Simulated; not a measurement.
# Optical response of Ba2HN, part 2 of 2

What colour and refractive index does Ba2HN have at this level of theory?

DFT, PBEsol, plane-wave PAW, default files, scalar-relativistic, independent-particle optical response without local fields.

So far. Step 2 (Ground state and bands): There is a gap, 1.00 eV on the path, so no carriers' term is needed. The cell is left with a pressure of -1.9 GPa and forces up to 0.22 eV/Å, as it stands unrelaxed at this level.

### 3. Spectrum (continued)

The refractive index n and extinction k by photon energy:

```csv
photon energy (eV),"n, E ∥ x or y","k, E ∥ x or y","n, E ∥ z","k, E ∥ z"
0,2.75,0,2.75,0
2,3.34,0.625,3.85,0.359
4,1.91,1.26,1.56,0.831
6,1.43,1.40,2.00,1.42
8,1.13,1.16,0.840,1.52
10,0.789,0.874,0.686,0.761
12,1.34,0.366,1.31,0.241
14,1.32,0.852,1.82,0.872
```

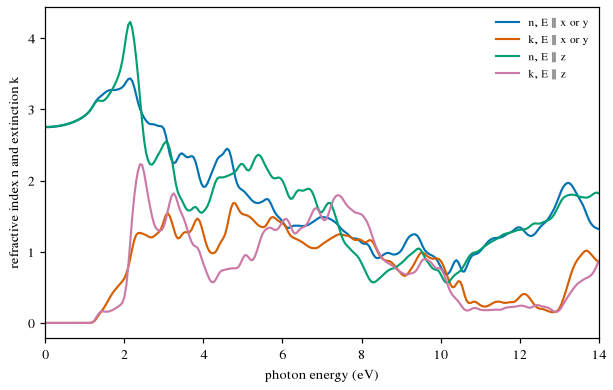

Refractive index n and extinction k against photon energy.

The loss function −Im 1/ε at q → 0 has structure finer than the step of the table below, so its rows give means over 1 eV, whole bins alone (the curve runs from 0 to 14 eV). Peaks (eV: height): E ∥ x or y 8.9: 0.638, 10.2: 1.16, 10.6: 1.25; E ∥ z 8.9: 0.839, 10.2: 1.71.

The loss function −Im 1/ε at q → 0 by energy loss; means over each step:

```csv
energy loss (eV),E ∥ x or y,E ∥ z
1,0.00206,0.00221
2,0.0376,0.0265
3,0.0971,0.126
4,0.136,0.207
5,0.163,0.124
6,0.254,0.166
7,0.294,0.189
8,0.399,0.348
9,0.533,0.739
10,0.763,1.06
11,0.547,0.374
12,0.269,0.190
13,0.119,0.122
```

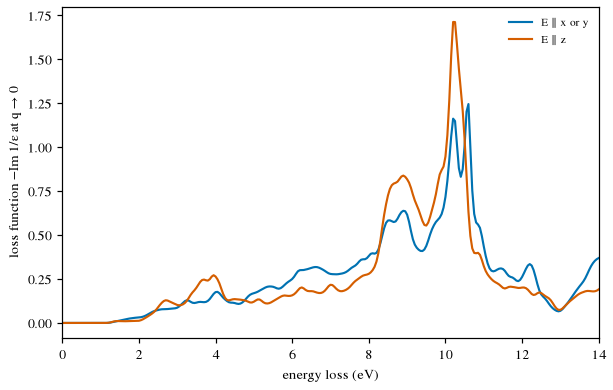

Loss function −Im 1/ε at q → 0, plotted against energy loss.

The reflectivity at normal incidence has structure finer than the step of the table below, so its rows give means over 1 eV, whole bins alone (the curve runs from 0 to 14 eV). Peaks (eV: height): E ∥ x or y 2.2: 33.6, 4.8: 32.6, 8.2: 24.9, 10.0: 20.4, 13.7: 17.7; E ∥ z 2.4: 43.4, 3.2: 35.0, 8.2: 44.2, 10.1: 20.9.

Table of reflectivity at normal incidence by photon energy; means over each step:

```csv
photon energy (eV),E ∥ x or y (%),E ∥ z (%)
1,24.4,24.3
2,30.7,35.4
3,29.1,31.4
4,24.8,17.2
5,28.8,20.0
6,25.4,25.9
7,20.5,30.8
8,23.1,39.1
9,13.6,15.8
10,15.8,15.8
11,3.13,1.34
12,3.32,2.77
13,9.11,7.04
```

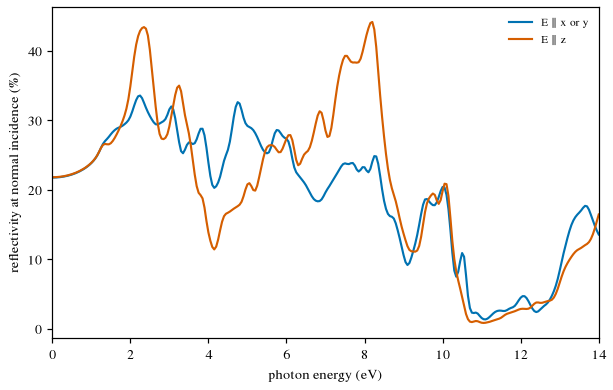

Reflectivity at normal incidence against photon energy.

At chosen wavelengths:

```csv
wavelength (nm),n xy,k xy,R (%) xy,1/α xy,n z,k z,R (%) z,1/α z
1064,3.01,0.004,25.1,21 µm,3.01,0.006,25.1,14 µm
633,3.32,0.593,30.1,85 nm,3.71,0.297,33.4,170 nm
532,3.13,1.252,32.8,34 nm,3.55,2.086,43.4,20 nm
450,2.79,1.219,29.6,29 nm,2.26,1.387,28.0,26 nm
308,1.91,1.202,23.0,20 nm,1.58,0.793,13.3,31 nm
248,1.86,1.527,29.2,13 nm,2.23,0.911,20.8,22 nm
193,1.36,1.158,21.3,13 nm,1.86,1.306,24.7,12 nm
```

Rows near the edge hang on the gap, which this functional as a rule makes too small, and phonon-assisted absorption is left out.

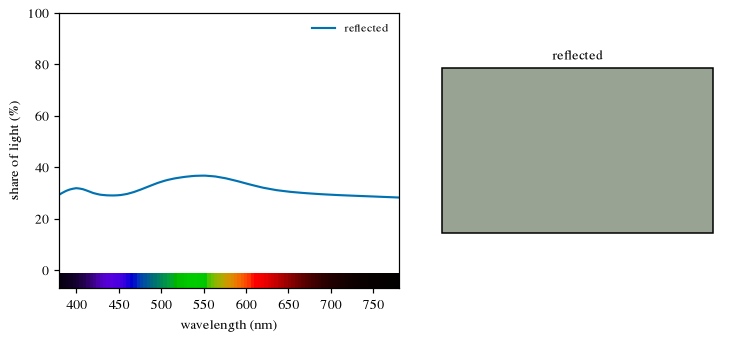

Light reflected across the visible range, with the colour that it makes of daylight (sRGB).

A polished face would reflect 35 % of daylight and look faintly yellow-green (CIE x = 0.317, y = 0.352 under D65).

The f-sum over the summed bands holds 23.4 of the cell's 26 electrons outside the frozen cores, 16 of which lie in bands more than 12 eV below the Fermi level, whose transitions come at higher energies. Up to 14 eV the strength has a mean oscillator energy of 5.0 eV, well above the main peak, so higher transitions carry much of it.

### 4. Outcome

```
gap on the path                                                                                                                                     : 0.997 eV
least direct gap on the path                                                                                                                        : 1.30 eV
electronic dielectric constant ε∞, mean over x, y and z (by symmetry where fewer were run) (independent particles)                                  : 7.56
absorption onset, first axis (α over 10⁴ cm⁻¹, or the direct gap if that lies higher)                                                               : 1.32 eV
main peak of Im epsilon, first axis                                                                                                                 : 3.04 eV
centre of weight of the strongest loss peak in the window, first axis                                                                               : 10.4 eV
photocurrent from vertical transitions in a film 500 nm thick on a perfect mirror (two passes), AM1.5G, no front reflection, all carriers collected : 34.7 mA/cm²
```

At this level (PBEsol, independent particles) Ba2HN has a mean ε∞ = 7.56 and n = 2.84 at 1550 nm (E ∥ x); absorption sets in near 1.3 eV, and Im ε peaks at 3.0 eV (E ∥ x). The gap is indirect (1.00 eV), so absorption without phonons can begin only at the direct gap of 1.30 eV. Absorption passes 10⁴ cm⁻¹ from the direct gap on, 1.32 eV, in the infrared, so it absorbs across the visible. The strongest loss structure up to 14 eV has its centre of weight at 10.4 eV; a free-electron gas of the 23.4 electrons in the f-sum would put its plasmon at 18.3 eV. Distinct maxima of Im ε, read by a parabola through the highest points, lie at 2.31 eV (7.9), 3.04 eV (8.0), 3.80 eV (6.5) and 4.71 eV (7.5) for E ∥ x or y. The f-sum over the summed bands holds 23.4 of the cell's 26 electrons outside the frozen cores, 16 of which lie in bands more than 12 eV below the Fermi level, whose transitions come at higher energies. Up to 14 eV the strength has a mean oscillator energy of 5.0 eV, well above the main peak, so higher transitions carry much of it. A polished face would reflect 35 % of daylight and look faintly yellow-green (CIE x = 0.317, y = 0.352 under D65). Excitons and phonon-assisted transitions are missing, and so are local fields; PBEsol gaps are as a rule too small, which pulls the onset down and ε∞ up. In the base run ε includes the program's bounded estimate of what the bands above those summed add. Spin-orbit coupling is left out although heavy atoms are present.

Wall times of the underlying runs (PBEsol, Ba2HN, 4 atoms, k-mesh 7×7×7, cutoff 420 eV), all on 4 threads of Intel Xeon at 2.50GHz (Skylake/Cascade Lake), shared host:

| run | dense mesh | wall time |
| --- | --- | --- |
| SCF and bands | – | 5.7 s |
| SCF and optical response | 8×8×8 | 2.2 min |

[Logs are printed without paths, hosts, clocks, repeated set-up lines and the standing remarks that a program may print on its own settings, such as how far it seeks lower states.]

[Hosts, paths, dates, database ids (printed as entryN), source tags and the programs' standing remarks are cut or masked in the printed files.]
